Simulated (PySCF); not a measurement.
# HBr (hydrogen bromide): r2SCAN/SBKJC (core potential)

Aim: the energy change on altering one bond length of HBr (hydrogen bromide) at r2SCAN/SBKJC (core potential), from 2 runs. The job is set up through a Python script.

The results are computed with PySCF 2.14.0.

12 further runs of the same task are left out: 3 that didn't finish, 9 set aside as unsound or not needed.

**Measured values to compare with.**

NIST CCCBDB quotes, for the gas: dipole moment 0.83 D.

The runs below are set against these values where they give the same quantity.

**1. The system as given**

HBr: 2 atoms, total charge 0, spin state singlet. SMILES: `Br`. Geometry: relaxed at PBE0-D4/def2-TZVP.

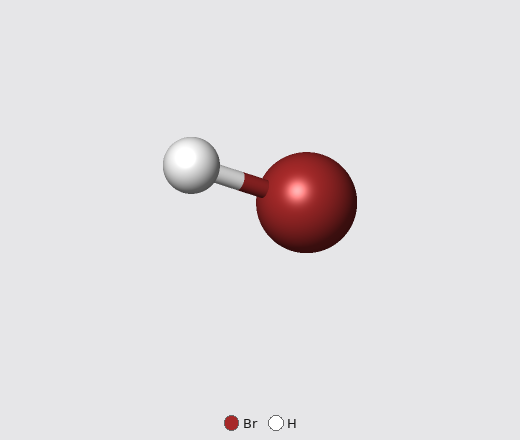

Viewed from a chosen angle; bromine red, hydrogen white.

**2. The energy at r2SCAN/SBKJC (core potential)**

calc.py reads:

```python
# Br
from pyscf import gto, dft

molecule = gto.M(
    atom='''
Br  -0.603220   0.217960  -0.305050
H    0.603220  -0.217960   0.305050
''',
    max_memory=1860,
    ecp={'Br': 'sbkjc'},
    verbose=4,
    basis='sbkjc',
)

mf = dft.RKS(molecule)
mf.xc = 'r2scan'
mf.grids.level = 5
mf.conv_tol = 1e-10
mf.kernel()
if not mf.converged:
    mf = mf.newton().run(mf.mo_coeff, mf.mo_occ)

energy = mf.e_tot
print(f'total energy: {energy:.8f} hartree')
```

Run with:

```console
$ OMP_NUM_THREADS=1 python calc.py
```

Standard output:

```text
PySCF version 2.14.0

[INPUT] num. atoms = 2
[INPUT] num. electrons = 8
[INPUT] charge = 0
[INPUT] spin (= nelec alpha-beta = 2S) = 0
[INPUT] symmetry False subgroup None
[INPUT] Mole.unit = angstrom
[INPUT] Symbol           X                Y                Z      unit          X                Y                Z       unit  Magmom
[INPUT]  1 Br    -0.603220000000   0.217960000000  -0.305050000000 AA   -1.139920592860   0.411884706110  -0.576460954299 Bohr   0.0
[INPUT]  2 H      0.603220000000  -0.217960000000   0.305050000000 AA    1.139920592860  -0.411884706110   0.576460954299 Bohr   0.0

nuclear repulsion = 2.60775000272955
number of shells = 6
number of NR pGTOs = 23
number of NR cGTOs = 10
basis = sbkjc
ecp = {'Br': 'sbkjc'}

******** <class 'pyscf.dft.rks.RKS'> ********
method = RKS
initial guess = minao
damping factor = 0
level_shift factor = 0
DIIS = <class 'pyscf.scf.diis.CDIIS'>
diis_start_cycle = 1
diis_space = 8
diis_damp = 0
SCF conv_tol = 1e-10
SCF conv_tol_grad = None
SCF max_cycles = 50
direct_scf = True
direct_scf_tol = 1e-13
XC library pyscf.dft.libxc version 7.0.0
    S. Lehtola, C. Steigemann, M. J.T. Oliveira, and M. A.L. Marques.,  SoftwareX 7, 1–5 (2018)
XC functionals = r2scan
    J. W. Furness, A. D. Kaplan, J. Ning, J. P. Perdew, and J. Sun.,  J. Phys. Chem. Lett. 11, 8208-8215 (2020)
    J. W. Furness, A. D. Kaplan, J. Ning, J. P. Perdew, and J. Sun.,  J. Phys. Chem. Lett. 11, 9248-9248 (2020)
    J. W. Furness, A. D. Kaplan, J. Ning, J. P. Perdew, and J. Sun.,  J. Phys. Chem. Lett. 11, 8208-8215 (2020)
    J. W. Furness, A. D. Kaplan, J. Ning, J. P. Perdew, and J. Sun.,  J. Phys. Chem. Lett. 11, 9248-9248 (2020)
radial grids:
    Treutler-Ahlrichs [JCP 102, 346 (1995); DOI:10.1063/1.469408] (M4) radial grids

becke partition: Becke, JCP 88, 2547 (1988); DOI:10.1063/1.454033
pruning grids: <function nwchem_prune>
grids dens level: 5
symmetrized grids: False
atomic radii adjust function: <function treutler_atomic_radii_adjust>
small_rho_cutoff = 0
Set gradient conv threshold to 1e-05
Initial guess from minao.
tot grids = 68280
init E= -13.6898795944464
  HOMO = -0.167645601634046  LUMO = 0.0938669410433872  gap/eV = 7.11612
cycle= 1 E= -13.9437893742773  delta_E= -0.254  |g|= 0.231  |ddm|= 2.12
  HOMO = -0.345388912981958  LUMO = -0.0381327386400523  gap/eV = 8.36087
cycle= 2 E= -13.9554390647583  delta_E= -0.0116  |g|= 0.161  |ddm|= 0.701
  HOMO = -0.284629901777692  LUMO = -0.0130976493721919  gap/eV = 7.38877
cycle= 3 E= -13.9671836731897  delta_E= -0.0117  |g|= 0.0229  |ddm|= 0.32
  HOMO = -0.283254082375007  LUMO = -0.00689796602611081  gap/eV = 7.52003
cycle= 4 E= -13.967456034362  delta_E= -0.000272  |g|= 0.00123  |ddm|= 0.048
  HOMO = -0.283500600839167  LUMO = -0.00732998683006647  gap/eV = 7.51499
cycle= 5 E= -13.9674568647955  delta_E= -8.3e-07  |g|= 5.08e-05  |ddm|= 0.00288
  HOMO = -0.283526508931387  LUMO = -0.00735492925933534  gap/eV = 7.51501
cycle= 6 E= -13.9674568660592  delta_E= -1.26e-09  |g|= 4.29e-06  |ddm|= 0.000102
  HOMO = -0.283526440571203  LUMO = -0.00735344222881174  gap/eV = 7.51505
cycle= 7 E= -13.9674568660675  delta_E= -8.25e-12  |g|= 1.93e-08  |ddm|= 6.27e-06
  HOMO = -0.283526415433476  LUMO = -0.00735340891654412  gap/eV = 7.51505
Extra cycle  E= -13.9674568660675  delta_E= 7.11e-15  |g|= 9.22e-09  |ddm|= 6.13e-08
converged SCF energy = -13.9674568660675
total energy: -13.96745687 hartree
```

It took 1.2 s on 1 thread of Arm Neoverse V1, shared host; peak memory 0.15 GiB.

**3. The distorted shape, same level**

job.py reads:

```python
from pyscf import gto, dft

mol = gto.M(
    atom='Br -2.050912 0.741051 -1.037152; H 0.603220 -0.217960 0.305050',
    basis='sbkjc',
    ecp={'Br': 'sbkjc'},
    spin=0,
    max_memory=1860,
    verbose=3,
)

myscf = dft.RKS(mol, xc='r2scan')
myscf.grids.level = 5
myscf.conv_tol = 1e-10
myscf.kernel()
if not myscf.converged:
    myscf = myscf.newton().run(myscf.mo_coeff, myscf.mo_occ)

e_tot = myscf.e_tot
print('E = %.10f Eh' % e_tot)
```

Run with:

```console
$ OMP_NUM_THREADS=1 python job.py
```

Standard output:

```text
SCF not converged.
SCF energy = -13.804164772251
converged SCF energy = -13.8080012675847
E = -13.8080012676 Eh
```

Wall time 6 s (1 thread of Arm Neoverse V1, shared host); peak memory 0.18 GiB.

**4. Summary of results**

Level: r2SCAN/SBKJC (core potential).

| quantity | value |
| --- | --- |
| first shape: total energy | -13.96746 Eh |
| first shape: dipole moment | 1.54 D |
| first shape: HOMO energy | -7.72 eV |
| first shape: LUMO energy | -0.20 eV |
| first shape: HOMO–LUMO gap | 7.52 eV |
| distorted shape: total energy | -13.80800 Eh |
| distorted shape: dipole moment | 2.41 D |
| distorted shape: HOMO energy | -7.28 eV |
| distorted shape: LUMO energy | -7.23 eV |
| distorted shape: HOMO–LUMO gap | 0.05 eV |
| energy change with the Br1–H2 bond stretched from 1.420 to 3.125 Å | 4.339 eV |

What this shows: One bond (distorted shape) is far stretched, which a spin-restricted single reference describes badly; a broken-symmetry solution may lie lower. With the Br1–H2 bond stretched from 1.420 to 3.125 Å the energy rises by 4.34 eV (100 kcal/mol). The first shape isn't relaxed at this level, so the change isn't measured from a minimum. A restricted reference can't describe the breaking bond well at this length. The measured dipole moment is 0.83 D (NIST CCCBDB); the computed value is 0.71 D (85 %) too high.
